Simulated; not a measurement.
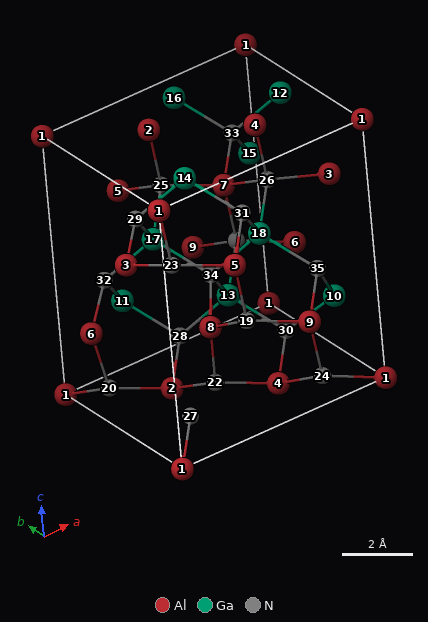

Figure 1. The structure as given in the input (ball-and-stick view of the cell of the calculation, seen slightly off an axis; atoms are numbered from 1 in the order of the input). An atom can appear more than once, as a periodic image.

## Geometry relaxation, with input and output: Al9Ga9N17 (charge +2) (part 1 of 3)

Al9Ga9N17 (defect cell, 35 atoms in the cell, total charge +2), computed with DFT PBE, scalar-relativistic, plane waves, PAW, spin-polarised.

The structure derives from a Materials Project entry. It belongs to a series of runs on one base structure; here: N vacancy (site c), charge +2, atoms relaxed at the host's cell, started again with a moment of 3 μB. Figures and captions count atoms from 1; the log counts them from 0 in places.

**The input**
```yaml
crystal:
  lattice:
    - [1.0e-10, 5.4944476069, -5.1427755738]
    - [4.7583312073, -2.7472238035, -5.1427755738]
    - [-4.7583312073, -2.7472238034, -5.1427755738]
  atoms:
    - { symbol: Al, position: [0.0005356344, -0.0014056947, -0.0014056947] }
    - { symbol: Al, position: [0.3355527218, 0.6688860552, -0.0006553865] }
    - { symbol: Al, position: [-0.00850244, 0.3248308934, 0.69706147], spin: 0.75 }
    - { symbol: Al, position: [0.665260972, 0.3338689678, -0.0014056947] }
    - { symbol: Al, position: [0.3355527218, -0.0006553865, 0.6688860552] }
    - { symbol: Al, position: [-0.00850244, 0.69706147, 0.3248308934], spin: 0.75 }
    - { symbol: Al, position: [0.6660112802, 0.6688860552, 0.6688860552] }
    - { symbol: Al, position: [0.3637281366, 0.3248308934, 0.3248308934], spin: 0.75 }
    - { symbol: Al, position: [0.665260972, -0.0014056947, 0.3338689678] }
    - { symbol: Ga, position: [0.9307992468, 0.2641325802, 0.2641325802], spin: 0.75 }
    - { symbol: Ga, position: [0.2808140782, 0.9439509009, 0.2780739626] }
    - { symbol: Ga, position: [0.9447406293, 0.6141474115, 0.9439509009] }
    - { symbol: Ga, position: [0.6106175675, 0.6141474115, 0.2780739626] }
    - { symbol: Ga, position: [0.2808140782, 0.2780739626, 0.9439509009] }
    - { symbol: Ga, position: [0.9447406293, 0.9439509009, 0.6141474115] }
    - { symbol: Ga, position: [0.6123905062, 0.9457238395, 0.9457238395] }
    - { symbol: Ga, position: [0.2789978467, 0.61233118, 0.61233118] }
    - { symbol: Ga, position: [0.6106175675, 0.2780739626, 0.6141474115] }
    - { symbol: "N", position: [0.4062503172, 0.0723345711, 0.4082991933] }
    - { symbol: "N", position: [0.07496586, 0.7395836506, 0.0723345711] }
    - { symbol: "N", position: [0.7390012378, 0.7395836506, 0.4082991933] }
    - { symbol: "N", position: [0.4062503172, 0.4082991933, 0.0723345711] }
    - { symbol: "N", position: [0.07496586, 0.0723345711, 0.7395836506] }
    - { symbol: "N", position: [0.7422876842, 0.0756210176, 0.0756210176] }
    - { symbol: "N", position: [0.4066213877, 0.7399547211, 0.7399547211] }
    - { symbol: "N", position: [0.7390012378, 0.4082991933, 0.7395836506] }
    - { symbol: "N", position: [0.1264617441, 0.1232831305, 0.1232831305] }
    - { symbol: "N", position: [0.4581326329, 0.7914659662, 0.1240175445] }
    - { symbol: "N", position: [0.1241110416, 0.457444375, 0.7899368264] }
    - { symbol: "N", position: [0.7899497972, 0.4597950774, 0.1232831305] }
    - { symbol: "N", position: [0.4581326329, 0.1240175445, 0.7914659662] }
    - { symbol: "N", position: [0.1241110416, 0.7899368264, 0.457444375] }
    - { symbol: "N", position: [0.7906842111, 0.7914659662, 0.7914659662] }
    - { symbol: "N", position: [0.4566034931, 0.457444375, 0.457444375] }
    - { symbol: "N", position: [0.7899497972, 0.1232831305, 0.4597950774] }
  host:
    lattice:
      - [3.1722208049, 0.0, 0.0]
      - [-1.5861104024, 2.7472238034, 0.0]
      - [0.0, 0.0, 5.1427755738]
    atoms:
      - { symbol: Al, position: [0.0, 0.0, 0.9992953872] }
      - { symbol: Ga, position: [0.6666666667, 0.3333333333, 0.4972710445] }
      - { symbol: "N", position: [0.6666666667, 0.3333333333, 0.1116634303] }
      - { symbol: "N", position: [0.0, 0.0, 0.628170148] }
total_charge: 2
basis:
  ecutwfc: 420
  xc_grid: 2
kpoints:
  mp_grid: { grid: [2, 2, 2], shift: [0.5, 0.5, 0.5] }
hamiltonian:
  xc: pbe
scf:
  occupations: { method: gaussian, width: 0.01 }
output:
  forces: true
  stress: false
  eigenvalues: true
  populations: true
  charged_corrections:
    defect_position: [0.07388997, 0.4072233, 0.4072233]
    epsilon: [[9.3114, 0.0, 0.0], [0.0, 9.3114, 0.0], [0.0, 0.0, 10.5144]]
  write_density: true
  write_potential: true
  elf: true
  volumetric_format: npy
magnetization:
  spin_polarized: true
relax:
  adjacent_minimum: "off"
  f_tol: 0.025
  max_steps: 45
```

Launched with:
```bash
dft run input.yaml --threads 4 --pin off --max-ram 10240MiB --backend cpu --events-out ev --progress --plain --runs-dir out
```

**The program's output**
```
Engine: dft, aarch64-unknown-linux-gnu
Pseudopotentials: kind: paw
Pseudopotential: Al, paw, valence charge 3, recommended cutoff 420 eV (normal), Al.paw
Pseudopotential: Ga, paw, valence charge 13, recommended cutoff 420 eV (normal), Ga.paw
Pseudopotential: N, paw, valence charge 5, recommended cutoff 420 eV (normal), N.paw
Functional definition: PBE
  parameter kappa = 0.804
  parameter beta = 0.06672455060314922
  exchange = pbe_x(kappa = kappa, mu = beta*pi^2/3)
  correlation = pbe_c(beta = beta)
Crystal: 35 atoms, lattice volume = 403.364 Å³
Basis set: ecut = 420 eV, 7913 PW (Γ), exchange–correlation on 108×108×108 points (8 copies of the dense FFT grid, shifted against one another)
Bands: 150, of which v1, the nominal top of the filled ones, is band 114 counted from 1 (113 counted from 0)
Symmetry: 6 space group operations
Space group: R3m (ITA 160), of the structure as read, at distance tolerance 7.4e-5 Å
Magnetic group: BNS 160.65 (UNI 1295), of the structure as read, at distance tolerance 7.4e-5 Å
k-points: 2 of 8 (time reversal used)
Non-local potential: Al, projectors of the file, l = 0: 2, l = 1: 2, l = 2: 1
Non-local potential: Ga, projectors of the file, l = 0: 2, l = 1: 2, l = 2: 3, l = 3: 1
Non-local potential: N, projectors of the file, l = 0: 2, l = 1: 2, l = 2: 1
PAW form: soft (Blöchl's): semilocal exchange-correlation on the pseudo side does not see the compensation charge
PAW one-centre angular grid: Al, 110 points (default); XC on 64 Gauss nodes
PAW one-centre angular grid: Ga, 590 points (default); XC on 64 Gauss nodes
PAW one-centre angular grid: N, 110 points (default); XC on 64 Gauss nodes
Initial density: superposition of atomic densities (chi_scale 0.1, normalization cell, long waves kept (reshape's long-wave potential 0.19 eV rms))
Starting moments: Σ|m| = 3 μB on 4 of 35 sites
Initial wavefunctions: pseudopotential atomic-orbital guess
Functional: x = pbe(κ = 0.804, μ = 0.2195149727645171), c = pbe(β = 0.06672455060314922)
SCF iter   1: F=—  HF=-45483.171966 eV  |F-HF|=—  |Δ(HF+E_count)|=         —  Δρ=7.33e-2 (↑6.77e-2 ↓7.33e-2)  dr2=7.60e1  dr2_m=1.25e0  M=1.000 μB ∫|m|=1.108 μB  β_m=0.30  ethr=3.10e-3  ⟨swp⟩=6.0  Hψ=2339  notcnv=0
preconditioner: auto → Resta (q_TF=auto, 2.479 Å⁻¹)  ε∞=3.7  [insulator: Δε(μ)=0.227 eV  Ē_g=16.925 eV  σ=0.010 eV  W_gap=1.00  n_scr=94 (ndim 8)  ℏωp=27.9 eV  f_vac=0.000  D(μ)=0.00/eV (n_scr^D=0)  ε∞_Penn≈3.7]
spin=Collinear: Resta preconditioning applied to the charge; magnetization (m = ρ↑ − ρ↓) channel mixes plain (no charge-response kernel on spin).
SCF iter   2: F=—  HF=-45466.113882 eV  |F-HF|=—  |Δ(HF+E_count)|=    1.71e1  Δρ=4.07e-2 (↑3.63e-2 ↓4.07e-2)  dr2=2.13e1  dr2_m=6.13e-1  M=1.000 μB ∫|m|=1.082 μB  β_m=0.30  ethr=3.10e-3  ⟨swp⟩=3.0  Hψ=1184  notcnv=0  defer=120
SCF iter   3: F=—  HF=-45460.173924 eV  |F-HF|=—  |Δ(HF+E_count)|=    5.94e0  Δρ=1.97e-2 (↑1.75e-2 ↓1.97e-2)  dr2=2.80e0  dr2_m=3.03e-1  M=1.000 μB ∫|m|=1.073 μB  β_m=0.30  ethr=3.10e-3  ⟨swp⟩=3.2  Hψ=1075  notcnv=0  defer=120
SCF iter   4: F=—  HF=-45459.408016 eV  |F-HF|=—  |Δ(HF+E_count)|=   7.66e-1  Δρ=7.44e-3 (↑7.44e-3 ↓6.87e-3)  dr2=1.18e-1  dr2_m=1.52e-1  M=1.000 μB ∫|m|=1.036 μB  β_m=0.30  ethr=1.23e-3  ⟨swp⟩=3.0  Hψ=1166  notcnv=0  defer=123
SCF iter   5: F=—  HF=-45459.477599 eV  |F-HF|=—  |Δ(HF+E_count)|=   6.96e-2  Δρ=5.67e-3 (↑5.67e-3 ↓4.75e-3)  dr2=5.03e-2  dr2_m=7.67e-2  M=1.000 μB ∫|m|=1.026 μB  β_m=0.30  ethr=5.19e-5  ⟨swp⟩=3.2  Hψ=831  notcnv=0  defer=123
SCF iter   6: F=—  HF=-45459.521416 eV  |F-HF|=—  |Δ(HF+E_count)|=   4.38e-2  Δρ=3.32e-3 (↑3.32e-3 ↓3.21e-3)  dr2=3.27e-3  dr2_m=3.86e-2  M=1.000 μB ∫|m|=1.021 μB  β_m=0.30  ethr=2.22e-5  ⟨swp⟩=3.0  Hψ=825  notcnv=0  defer=123
SCF iter   7: F=—  HF=-45459.532558 eV  |F-HF|=—  |Δ(HF+E_count)|=   1.11e-2  Δρ=2.31e-3 (↑2.31e-3 ↓2.31e-3)  dr2=5.58e-4  dr2_m=1.96e-2  M=1.000 μB ∫|m|=1.018 μB  β_m=0.30  ethr=1.44e-6  ⟨swp⟩=2.5  Hψ=831  notcnv=0  defer=123
Mixer restart at iter 7: flushing history
spin-set hold released at iteration 7 (site moments contracting): the magnetisation degrees of freedom join the quasi-Newton model from the next iteration; the mixer history was flushed
SCF iter   8: F=—  HF=-45459.539527 eV  |F-HF|=—  |Δ(HF+E_count)|=   6.97e-3  Δρ=1.66e-3 (↑1.65e-3 ↓1.66e-3)  dr2=3.22e-4  dr2_m=1.00e-2  M=1.000 μB ∫|m|=1.017 μB  β_m=0.65  ethr=2.46e-7  ⟨swp⟩=3.0  Hψ=957  notcnv=0  defer=123
SCF iter   9: F=—  HF=-45459.548822 eV  |F-HF|=—  |Δ(HF+E_count)|=   9.29e-3  Δρ=1.45e-4 (↑1.45e-4 ↓1.21e-4)  dr2=5.03e-5  dr2_m=5.52e-5  M=1.000 μB ∫|m|=1.024 μB  β_m=0.82  ethr=1.42e-7  ⟨swp⟩=3.0  Hψ=1180  notcnv=0  defer=123
SCF iter  10: F=—  HF=-45459.548965 eV  |F-HF|=—  |Δ(HF+E_count)|=   1.43e-4  Δρ=6.45e-5 (↑3.54e-5 ↓6.45e-5)  dr2=1.18e-5  dr2_m=6.70e-6  M=1.000 μB ∫|m|=1.027 μB  β_m=0.88  ethr=6.88e-9  ⟨swp⟩=19.5  Hψ=6128  notcnv=0
SCF iter  11: F=—  HF=-45459.548978 eV  |F-HF|=—  |Δ(HF+E_count)|=   1.32e-5  Δρ=2.21e-5 (↑2.21e-5 ↓1.38e-5)  dr2=3.31e-6  dr2_m=3.91e-7  M=1.000 μB ∫|m|=1.029 μB  β_m=0.76  ethr=5.21e-9  ⟨swp⟩=11.0  Hψ=4971  notcnv=0
SCF iter  12: F=—  HF=-45459.548976 eV  |F-HF|=—  |Δ(HF+E_count)|=   1.40e-6  Δρ=8.17e-6 (↑8.17e-6 ↓4.68e-6)  dr2=5.56e-7  dr2_m=4.20e-8  M=1.000 μB ∫|m|=1.029 μB  β_m=0.73  ethr=1.46e-9  ⟨swp⟩=9.2  Hψ=4391  notcnv=0
SCF iter  13: F=-45459.548976 eV  HF=-45459.548976 eV  |F-HF|=2.42e-8  |Δ(HF+E_count)|=   2.21e-8  Δρ=2.25e-6 (↑1.56e-6 ↓2.25e-6)  dr2=3.53e-8  dr2_m=5.63e-9  M=1.000 μB ∫|m|=1.029 μB  ethr=2.45e-10  ⟨swp⟩=7.0  Hψ=3092  notcnv=0
SCF 1 converged in 13 iterations: F = -45459.548976 eV  dr2 = 3.53e-8
  greatest PAW one-centre occupation: 0.995 electrons in one spin orbital (limit 2), on the Ga atom at site 9 (counted from 0), in its partial waves of l = 2
relax step   1: F+E_penalty+E_count = -45459.54897640 eV  Δ(F+E_penalty+E_count) = +0.000e0 eV  max|allowed force component| = 5.831e-3 eV/Å  Δτ_max = 0.0000 Å  (13 SCF iters, dr2 threshold 1.56e-5 eV, accepted)
Initial density: handed on by an earlier stage of this run
Starting moments: Σ|m| = 3 μB on 4 of 35 sites; this step starts from the density that it was given
Initial wavefunctions: those handed on with the density
iter 1 solved again at ethr=1.51e-11 eV; its pass at ethr=3.10e-3 eV (dr2=3.42e-8 eV) is discarded
SCF iter   1: F=—  HF=-45459.548976 eV  |F-HF|=—  |Δ(HF+E_count)|=         —  Δρ=2.25e-6 (↑1.55e-6 ↓2.25e-6)  dr2=3.53e-8  dr2_m=5.63e-9  M=1.000 μB ∫|m|=1.029 μB  β_m=0.30  ethr=1.51e-11  ⟨swp⟩=1.0  Hψ=1416  notcnv=0
preconditioner: auto → Resta (q_TF=auto, 2.479 Å⁻¹)  ε∞=4.3  [insulator: Δε(μ)=0.765 eV  Ē_g=15.252 eV  σ=0.010 eV  W_gap=1.00  n_scr=94 (ndim 8)  ℏωp=27.9 eV  f_vac=0.000  D(μ)=0.00/eV (n_scr^D=0)  ε∞_Penn≈4.3]
spin=Collinear: Resta preconditioning applied to the charge; magnetization (m = ρ↑ − ρ↓) channel mixes plain (no charge-response kernel on spin).
iter 2 did not close the SCF: its close was put off for a magnetic moment that had not settled (scf_convergence_deferred on its scf_iter line)
SCF iter   2: F=-45459.548976 eV  HF=-45459.548976 eV  |F-HF|=2.83e-8  |Δ(HF+E_count)|=   1.32e-8  Δρ=1.62e-6 (↑1.21e-6 ↓1.62e-6)  dr2=1.71e-8  dr2_m=3.53e-9  M=1.000 μB ∫|m|=1.029 μB  β_m=0.49  ethr=1.51e-11  ⟨swp⟩=6.0  Hψ=2822  notcnv=0
iter 3 did not close the SCF: its close was put off for a magnetic moment that had not settled (scf_convergence_deferred on its scf_iter line)
SCF iter   3: F=-45459.548976 eV  HF=-45459.548976 eV  |F-HF|=8.08e-9  |Δ(HF+E_count)|=   2.70e-8  Δρ=7.27e-7 (↑6.13e-7 ↓7.27e-7)  dr2=4.44e-9  dr2_m=8.44e-10  M=1.000 μB ∫|m|=1.029 μB  β_m=0.65  ethr=7.54e-12  ⟨swp⟩=4.2  Hψ=2645  notcnv=0
SCF iter   4: F=-45459.548976 eV  HF=-45459.548976 eV  |F-HF|=1.16e-10  |Δ(HF+E_count)|=   1.01e-8  Δρ=1.12e-7 (↑1.04e-7 ↓1.12e-7)  dr2=1.85e-10  dr2_m=8.82e-12  M=1.000 μB ∫|m|=1.029 μB  ethr=1.96e-12  ⟨swp⟩=4.2  Hψ=2695  notcnv=0
SCF 2 converged in 4 iterations: F = -45459.548976 eV  dr2 = 1.85e-10
relax step   2: F+E_penalty+E_count = -45459.54897643 eV  Δ(F+E_penalty+E_count) = -2.689e-8 eV  max|allowed force component| = 5.797e-3 eV/Å  Δτ_max = 0.0000 Å  (4 SCF iters, accepted)
```

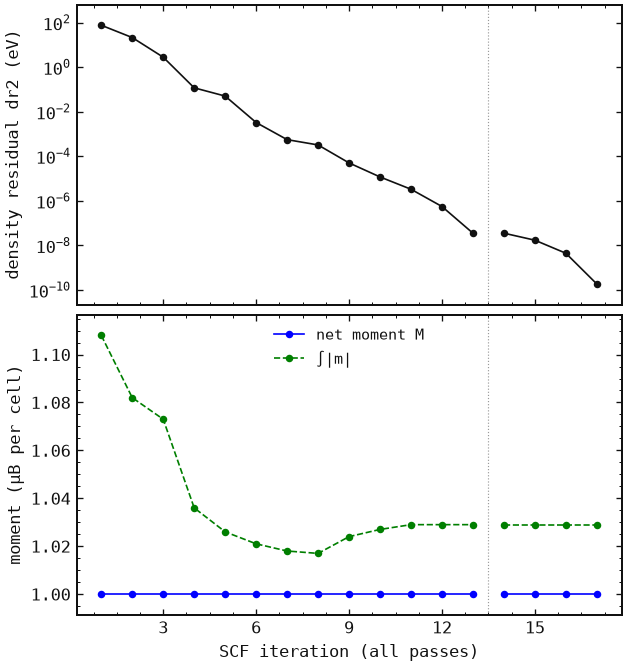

Figure 2. Convergence of the self-consistent field: density residual dr2 and magnetic moment against the SCF iteration. The dotted lines part the SCF passes of the relaxation: geometry steps, rejected trials and re-solves on a re-selected basis. The passes take 13 and 4 iterations. The net moment stays at 1.0 μB per cell.

```
SCF converged after 4 iterations
Magnetization: 1.0000 μB (114.0000 up, 113.0000 down)
Absolute magnetization: 1.0318 μB (∫|ρ↑−ρ↓|, with the PAW one-centre terms)
Spin contamination: 0.0029 ħ² per cell (⟨S²⟩ above its minimum at these occupations)
Per-site moments (μB) at R_I (Å): [(0.002730622166959001, 0.7907197778902221), (1.4175014247608287e-5, 0.7845756661646688), (0.009778230025259984, 0.7649967168533757), (0.0027306221669589556, 0.7907197778902223), (1.4175014247487036e-5, 0.7845756661646697), (0.009778230025259968, 0.7649967168533766), (1.4175014247513285e-5, 0.7845756661646682), (0.009778230025259987, 0.7649967168533764), (0.0027306221669590315, 0.7907197778902226), (0.011231278817998614, 0.7842255392483298), (0.0005078343121805025, 0.7978467588774368), (0.000507834312180464, 0.7978467588774364), (0.0005078343121805428, 0.7978467588774362), (0.000507834312180508, 0.7978467588774363), (0.0005078343121804593, 0.7978467588774363), (8.937049760647949e-5, 0.8027460807156934), (0.0007080294631876108, 0.8040504327215284), (0.0005078343121806394, 0.7978467588774357), (0.018836482371113312, 0.7679687612550048), (0.018836482371113423, 0.7679687612550046), (0.01883648237111344, 0.7679687612550045), (0.01883648237111329, 0.767968761255005), (0.01883648237111333, 0.7679687612550046), (0.0005818217683605426, 0.791381803782078), (0.0007747689384333176, 0.7891949183664858), (0.018836482371113305, 0.7679687612550055), (0.026539773373809084, 0.78422553924833), (0.0004375176798484483, 0.7845756661646688), (0.016428813046636504, 0.7649967168533757), (0.02653977337380906, 0.7842255392483298), (0.00043751767984844117, 0.7845756661646697), (0.01642881304663655, 0.7649967168533766), (0.00043751767984843824, 0.7845756661646682), (0.01642881304663651, 0.7649967168533764), (0.026539773373809028, 0.7842255392483308)]
Free energy (F): -45459.548976 eV
Harris-Foulkes:  -45459.548976 eV  (|F-HF|=1.16e-10)
Internal energy: -45459.548976 eV  (E = F + TS)
E sigma→0 (E₀):  -45459.548976 eV
Fermi energy:    8.768758 eV
--- Per-component energies (eV) ---
  E_band       = -102.226241
  E_kinetic    = 3482.515644
  E_local      = -23729.708516  (includes V_loc(G=0)·N_el)
  E_nonlocal   = 4717.220644
  E_hartree    = 10810.946393
  E_xc         = -1989.237467
  E_vxc        = -2068.191656  (∫ρ·V_xc dr)
  E_paw        = -24310.015975  (= ΣΔE_a)
  E_vpaw       = -4125.955434  (= ΣTr[D̂ρ^β])
  E_aug_tail   = 0.000878  (compensation charges beyond the density's cutoff)
  E_ewald      = -14441.270577
  E_smearing   = -0.000000  (= −TS)
  E_closure    = -0.000000  (closes the sum)
  E_deformation_potential = 33.811342  (in the stress; not in F)
  Σ components = -45459.548976   (vs F -45459.548976, Δ=0.00e0)
```

Timing: a run of the PBE relaxation behind this (35 atoms in its input) took 36 s of wall time on 4 threads of Arm Neoverse V2, with a peak memory of 1.4 GiB. The machine was shared with other jobs. The program was a development build.
